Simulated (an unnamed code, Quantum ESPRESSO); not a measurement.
# GaP (F-43m): modes at Γ and the response to a field, part 2 of 3

Aim: the zone-centre modes of GaP (F-43m).

Quantum ESPRESSO 7.5; DFT LDA, scalar-relativistic, plane waves, PseudoDojo norm-conserving pseudopotentials.

So far, gap on the k-mesh (eV): step 2 (a first look) 1.50; step 3 (relaxation) 1.44. The relaxed cell has a = 5.387 Å (conventional setting).

## 5. Linear response at Γ

At q = 0 one unit cell holds all displacements; symmetry groups them into irreducible representations that are solved one by one. The response to a field gives ε∞ and the Born charges, which polar modes need.

ph.in

```
phonons
&INPUTPH
  prefix = 'x'
  outdir = './tmp'
  fildyn = 'g.dyn'
  tr2_ph = 1.0d-18
  epsil  = .true.
/
0.000000000 0.000000000 0.000000000
```

On the command line:

```sh
OMP_NUM_THREADS=1 mpirun -n 4 ph.x -nk 4 -in ph.in > ph.out
```

What it wrote:

```text
[banners, grids, parts of the stress and lines that vanish by symmetry left out]
[banner, memory and clock lines left out]
Program PHONON v.7.5

     ./tmp/x.save/

     IMPORTANT: XC functional enforced from input :
     Exchange-correlation= PW
                           (   1   4   0   0   0   0   0)
     Any further DFT definition will be discarded
     Please, verify this is what you really want

     G-vector sticks info

     Reading collected, re-writing distributed wavefunctions in ./tmp/

     Number and degeneracy of irreps per q-point
       N         xq(1)         xq(2)         xq(3)   N irreps
       1   0.000000000   0.000000000   0.000000000       2
        3   3

     Calculation of q =    0.0000000   0.0000000   0.0000000

     phonons

     bravais-lattice index     =            2
     lattice parameter (alat)  =      10.1805  a.u.
     unit-cell volume          =     263.7846 (a.u.)^3
     number of atoms/cell      =            2
     number of atomic types    =            2
     kinetic-energy cut-off    =      80.0000  Ry
     charge density cut-off    =     320.0000  Ry
     convergence threshold     =      1.0E-18
     beta                      =       0.7000
     number of iterations used =            4
     Exchange-correlation= PW
                           (   1   4   0   0   0   0   0)

     celldm(1)=   10.18052  celldm(2)=    0.00000  celldm(3)=    0.00000
     celldm(4)=    0.00000  celldm(5)=    0.00000  celldm(6)=    0.00000

     crystal axes: (cart. coord. in units of alat)
               a(1) = ( -0.5000  0.0000  0.5000 )
               a(2) = (  0.0000  0.5000  0.5000 )
               a(3) = ( -0.5000  0.5000  0.0000 )

     reciprocal axes: (cart. coord. in units 2 pi/alat)
               b(1) = ( -1.0000 -1.0000  1.0000 )
               b(2) = (  1.0000  1.0000  1.0000 )
               b(3) = ( -1.0000  1.0000 -1.0000 )

     Atoms inside the unit cell:

     Cartesian axes

     site n.  atom      mass           positions (alat units)
        1  Ga     69.7230   tau(    1) = (    0.00000    0.00000    0.00000  )
        2  P      30.9738   tau(    2) = (   -0.25000    0.25000    0.25000  )

     Computing dynamical matrix for
                    q = (   0.0000000   0.0000000   0.0000000 )

     25 Sym.Ops. (with q -> -q+G )

     G cutoff =  840.0978  (  25605 G-vectors)     FFT grid: ( 45, 45, 45)
     number of k points=    29
                       cart. coord. in units 2pi/alat
        k(    1) = (   0.0000000   0.0000000   0.0000000), wk =   0.0039062
        k(    2) = (  -0.1250000   0.1250000  -0.1250000), wk =   0.0312500
        k(    3) = (  -0.2500000   0.2500000  -0.2500000), wk =   0.0312500
        [... further k-points left out ...]

     PseudoPot. # 1 for Ga read from file:
     ./pseudo/Ga.upf
     Pseudo is Norm-conserving + core correction, Zval = 13.0
     Using radial grid of 1858 points,  6 beta functions with:
                l(1) =   0
                l(2) =   0
                l(3) =   1
                l(4) =   1
                l(5) =   2
                l(6) =   2

     PseudoPot. # 2 for P  read from file:
     ./pseudo/P.upf
     Pseudo is Norm-conserving + core correction, Zval =  5.0
     Using radial grid of 1298 points,  6 beta functions with:
                l(1) =   0
                l(2) =   0
                l(3) =   1
                l(4) =   1
                l(5) =   2
                l(6) =   2

     Mode symmetry, T_d (-43m)  point group:

     Electric field:
     Dielectric constant
     Born effective charges as d Force / d E

     Atomic displacements:
     There are    2 irreducible representations

     Representation     1      3 modes -  To be done

     Representation     2      3 modes -  To be done

     Alpha used in Ewald sum =   2.8000

     Electric Fields Calculation

      thresh= 1.000E-02 alpha_mix =  0.700 |ddv_scf|^2 =  8.080E-08

      thresh= 2.843E-05 alpha_mix =  0.700 |ddv_scf|^2 =  5.937E-09

      thresh= 7.705E-06 alpha_mix =  0.700 |ddv_scf|^2 =  5.087E-11

      thresh= 7.133E-07 alpha_mix =  0.700 |ddv_scf|^2 =  4.515E-12

      thresh= 2.125E-07 alpha_mix =  0.700 |ddv_scf|^2 =  1.496E-13

      thresh= 3.868E-08 alpha_mix =  0.700 |ddv_scf|^2 =  2.796E-15

      thresh= 5.288E-09 alpha_mix =  0.700 |ddv_scf|^2 =  7.625E-17

      thresh= 8.732E-10 alpha_mix =  0.700 |ddv_scf|^2 =  9.057E-20

     End of electric fields calculation

          Dielectric constant in cartesian axis

          (      11.586814960       0.000000000      -0.000000000 )
          (       0.000000000      11.586814960      -0.000000000 )
          (      -0.000000000      -0.000000000      11.586814960 )

          Effective charges (d Force / dE) in cartesian axis without acoustic sum rule applied (asr)

           atom    1  Ga    Mean Z*:        2.04090
      Ex  (        2.04090       -0.00000       -0.00000 )
      Ey  (       -0.00000        2.04090       -0.00000 )
      Ez  (        0.00000        0.00000        2.04090 )
           atom    2  P     Mean Z*:       -2.16045
      Ex  (       -2.16045       -0.00000        0.00000 )
      Ey  (        0.00000       -2.16045        0.00000 )
      Ez  (        0.00000        0.00000       -2.16045 )

          Effective charges Sum: Mean:       -0.11954
             -0.11954       -0.00000        0.00000
             -0.00000       -0.11954        0.00000
              0.00000       -0.00000       -0.11954

          Effective charges (d Force / dE) in cartesian axis with asr applied:
           atom    1  Ga    Mean Z*:        2.10068
      E*x (        2.10068       -0.00000       -0.00000 )
      E*y (       -0.00000        2.10068       -0.00000 )
      E*z (       -0.00000        0.00000        2.10068 )
           atom    2  P     Mean Z*:       -2.10068
      E*x (       -2.10068        0.00000        0.00000 )
      E*y (        0.00000       -2.10068        0.00000 )
      E*z (        0.00000       -0.00000       -2.10068 )

     Representation #   1 modes #   1   2   3

     Self-consistent Calculation

      thresh= 1.000E-02 alpha_mix =  0.700 |ddv_scf|^2 =  4.599E-08

      thresh= 2.144E-05 alpha_mix =  0.700 |ddv_scf|^2 =  3.745E-09

      thresh= 6.119E-06 alpha_mix =  0.700 |ddv_scf|^2 =  6.049E-11

      thresh= 7.778E-07 alpha_mix =  0.700 |ddv_scf|^2 =  6.731E-12

      thresh= 2.594E-07 alpha_mix =  0.700 |ddv_scf|^2 =  2.456E-14

      thresh= 1.567E-08 alpha_mix =  0.700 |ddv_scf|^2 =  1.747E-16

[...]
End of self-consistent calculation

     Convergence has been achieved

     Representation #   2 modes #   4   5   6

     Self-consistent Calculation

[...]
thresh= 8.680E-05 alpha_mix =  0.700 |ddv_scf|^2 =  6.711E-10

      thresh= 2.591E-06 alpha_mix =  0.700 |ddv_scf|^2 =  1.531E-11

      thresh= 3.913E-07 alpha_mix =  0.700 |ddv_scf|^2 =  2.001E-13

      thresh= 4.473E-08 alpha_mix =  0.700 |ddv_scf|^2 =  5.033E-15

      thresh= 7.094E-09 alpha_mix =  0.700 |ddv_scf|^2 =  1.633E-16

      thresh= 1.278E-09 alpha_mix =  0.700 |ddv_scf|^2 =  2.730E-18

      thresh= 1.652E-10 alpha_mix =  0.700 |ddv_scf|^2 =  5.261E-20

     End of self-consistent calculation

     Convergence has been achieved

     Number of q in the star =    1
     List of q in the star:
          1   0.000000000   0.000000000   0.000000000

          Dielectric constant in cartesian axis

          (      11.586814960       0.000000000      -0.000000000 )
          (       0.000000000      11.586814960      -0.000000000 )
          (      -0.000000000      -0.000000000      11.586814960 )

          Effective charges (d Force / dE) in cartesian axis without acoustic sum rule applied (asr)

           atom    1  Ga    Mean Z*:        2.04090
      Ex  (        2.04090       -0.00000       -0.00000 )
      Ey  (       -0.00000        2.04090       -0.00000 )
      Ez  (        0.00000        0.00000        2.04090 )
           atom    2  P     Mean Z*:       -2.16045
      Ex  (       -2.16045       -0.00000        0.00000 )
      Ey  (        0.00000       -2.16045        0.00000 )
      Ez  (        0.00000        0.00000       -2.16045 )

          Effective charges Sum: Mean:       -0.11954
             -0.11954       -0.00000        0.00000
             -0.00000       -0.11954        0.00000
              0.00000       -0.00000       -0.11954

          Effective charges (d Force / dE) in cartesian axis with asr applied:
           atom    1  Ga    Mean Z*:        2.10068
      E*x (        2.10068       -0.00000       -0.00000 )
      E*y (       -0.00000        2.10068       -0.00000 )
      E*z (       -0.00000        0.00000        2.10068 )
           atom    2  P     Mean Z*:       -2.10068
      E*x (       -2.10068        0.00000        0.00000 )
      E*y (        0.00000       -2.10068        0.00000 )
      E*z (        0.00000       -0.00000       -2.10068 )

     Diagonalizing the dynamical matrix

     q = (    0.000000000   0.000000000   0.000000000 )

 **************************************************************************
     freq (    1) =       0.088514 [THz] =       2.952517 [cm-1]
     freq (    2) =       0.088514 [THz] =       2.952517 [cm-1]
     freq (    3) =       0.088514 [THz] =       2.952517 [cm-1]
     freq (    4) =      10.951110 [THz] =     365.289706 [cm-1]
     freq (    5) =      10.951110 [THz] =     365.289706 [cm-1]
     freq (    6) =      10.951110 [THz] =     365.289706 [cm-1]
 **************************************************************************

     Mode symmetry, T_d (-43m)  point group:

     freq (   1-   3) =          3.0  [cm-1]   --> T_2  G_15 P_4   I+R
     freq (   4-   6) =        365.3  [cm-1]   --> T_2  G_15 P_4   I+R
```

This step gave:

| Item | Value |
| --- | --- |
| miss of the charge sum rule | 0.1195 e |
| largest acoustic frequency at the zone centre before the sum rule | 2.95 cm⁻¹ |
| highest optical zone-centre mode (no LO-TO term) | 365.3 cm⁻¹ |
| lowest optical zone-centre mode | 365.3 cm⁻¹ |
| mean high-frequency dielectric constant | 11.59 |
| largest Born charge in size (third of the trace) | 2.160 e |

Optical modes; normalised displacements of the dynamical-matrix file. Modes at Γ, with each element's share of the kinetic energy:

| mode | frequency (cm⁻¹) | symmetry | Ga % | P % |
| --- | --- | --- | --- | --- |
| 1 | 365.3 | T2 | 31 | 69 |
| 2 | 365.3 | T2 | 31 | 69 |
| 3 | 365.3 | T2 | 31 | 69 |

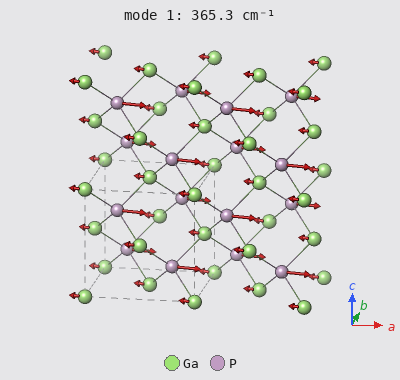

Displacement patterns of mode 1 at Γ; arrows are exaggerated. Bonds to atoms that aren't drawn are left out. 2×1×2 conventional cells are drawn. Some periodic images of atoms are drawn too.

Born charge (rows field, columns displacement), before the sum rule (e), principal values of the symmetric part by kind of site:

| atom | atoms with these values | low | middle | high | mean |
| --- | --- | --- | --- | --- | --- |
| Ga1 | 1 | 2.04 | 2.04 | 2.04 | 2.04 |
| P2 | 1 | -2.16 | -2.16 | -2.16 | -2.16 |

In full for P2:

```
-2.16  0.00  0.00
 0.00 -2.16  0.00
 0.00  0.00 -2.16
```

High-frequency dielectric tensor:

```
11.59  0.00  0.00
 0.00 11.59  0.00
 0.00  0.00 11.59
```

The acoustic modes at Γ come out as far as 3.0 cm⁻¹ from zero, where they should vanish, a small numerical error; the Born charges miss their sum rule by 0.12 e, too much: mesh or cutoff is short for the field response.

## 6. Modes with the sum rule

A rigid shift of the crystal must cost nothing, but grids and finite bases break this; the acoustic sum rule is imposed before the matrix is diagonalised again. With Born charges the intensities follow, and the static dielectric tensor.

dynmat.in

```
&INPUT
  fildyn = 'g.dyn'
  asr    = 'simple'
  lperm  = .true.
/
```

On the command line:

```sh
dynmat.x -in dynmat.in > dynmat.out
```

What it wrote:

```text
[banner, memory and clock lines left out]
Program DYNMAT v.7.5

     Reading Dynamical Matrix from file g.dyn
     ...Force constants read
     ...epsilon and Z* read
     A direction for q was not specified:TO-LO splitting will be absent

     Polarizability (A^3 units)
     multiply by 0.220802 for Clausius-Mossotti correction
        32.931258    0.000000   -0.000000
         0.000000   32.931258   -0.000000
        -0.000000   -0.000000   32.931258

     IR activities are in (D/A)^2/amu units

# mode   [cm-1]    [THz]      IR
    1      0.00    0.0000    0.0000
    2      0.00    0.0000    0.0000
    3      0.00    0.0000    0.0000
    4    365.28   10.9509    4.7471
    5    365.28   10.9509    4.7471
    6    365.28   10.9509    4.7471

Electronic dielectric permittivity tensor (relative, adimensional)
        11.586815    0.000000   -0.000000
         0.000000   11.586815   -0.000000
        -0.000000   -0.000000   11.586815

 ... with zone-center polar mode contributions
        13.528014    0.000000    0.000000
         0.000000   13.528014    0.000000
         0.000000    0.000000   13.528014
```

This step gave:

* mean static dielectric constant: 13.53

Zone-centre frequencies as printed; negative means imaginary. Modes:

| mode | frequency (cm⁻¹) |
| --- | --- |
| 1 | 0 |
| 2 | 0 |
| 3 | 0 |
| 4 | 365.3 |
| 5 | 365.3 |
| 6 | 365.3 |

Degenerate modes summed, no LO-TO term. Lines of the infrared spectrum (strongest = 100):

| position (cm⁻¹) | lines merged | label | IR intensity, relative |
| --- | --- | --- | --- |
| 365 | 3 | T2 | 100 |

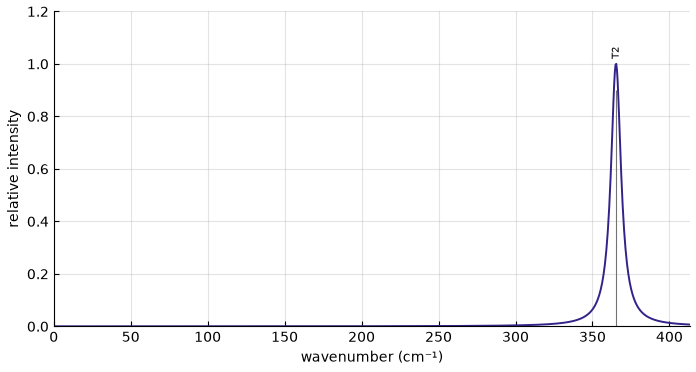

The infrared spectrum, broadened with Lorentzians of width 8 cm⁻¹; bars mark the lines.

Static dielectric tensor (ions relaxed, fixed cell):

```
13.53  0.00  0.00
 0.00 13.53  0.00
 0.00  0.00 13.53
```

The rule moves no optical mode by more than 0.1 cm⁻¹.

## 7. Modes along a direction of q (1 0 0)

A longitudinal polar mode sets up a macroscopic field that stiffens it; the term hangs on the direction from which q goes to zero.

dynmat.in

```
&INPUT
  fildyn = 'g.dyn'
  asr    = 'simple'
  q(1)   = 1.0
  q(2)   = 0.0
  q(3)   = 0.0
/
```

On the command line:

```sh
dynmat.x -in dynmat.in > dynmat.out
```

What it wrote:

```text
[banner, memory and clock lines left out]
Program DYNMAT v.7.5

     Reading Dynamical Matrix from file g.dyn
     ...Force constants read
     ...epsilon and Z* read

     Polarizability (A^3 units)
     multiply by 0.220802 for Clausius-Mossotti correction
        32.931258    0.000000   -0.000000
         0.000000   32.931258   -0.000000
        -0.000000   -0.000000   32.931258

     IR activities are in (D/A)^2/amu units

# mode   [cm-1]    [THz]      IR
    1     -0.00   -0.0000    0.0000
    2      0.00    0.0000    0.0000
    3      0.00    0.0000    0.0000
    4    365.28   10.9509    4.7471
    5    365.28   10.9509    4.7471
    6    394.70   11.8328    4.7471
```

Read from the output:

- highest mode moved by the LO-TO term: 394.7 cm⁻¹

Zone-centre frequencies as printed; negative means imaginary. Modes:

| mode | frequency (cm⁻¹) |
| --- | --- |
| 1 | 0 |
| 2 | 0 |
| 3 | 0 |
| 4 | 365.3 |
| 5 | 365.3 |
| 6 | 394.7 |

The field moves one mode, from 365 to 395 cm⁻¹; the others stay.

(Continued in part 3 of 3.)

[Host names and launcher messages were left out of these logs when they were recorded.]

[Logs are printed without paths, hosts, clocks, repeated set-up lines and the standing remarks that a program may print on its own settings, such as how far it seeks lower states.]

[Hosts, paths, dates, database ids (printed as entryN), source tags and the programs' standing remarks are cut or masked in the printed files.]
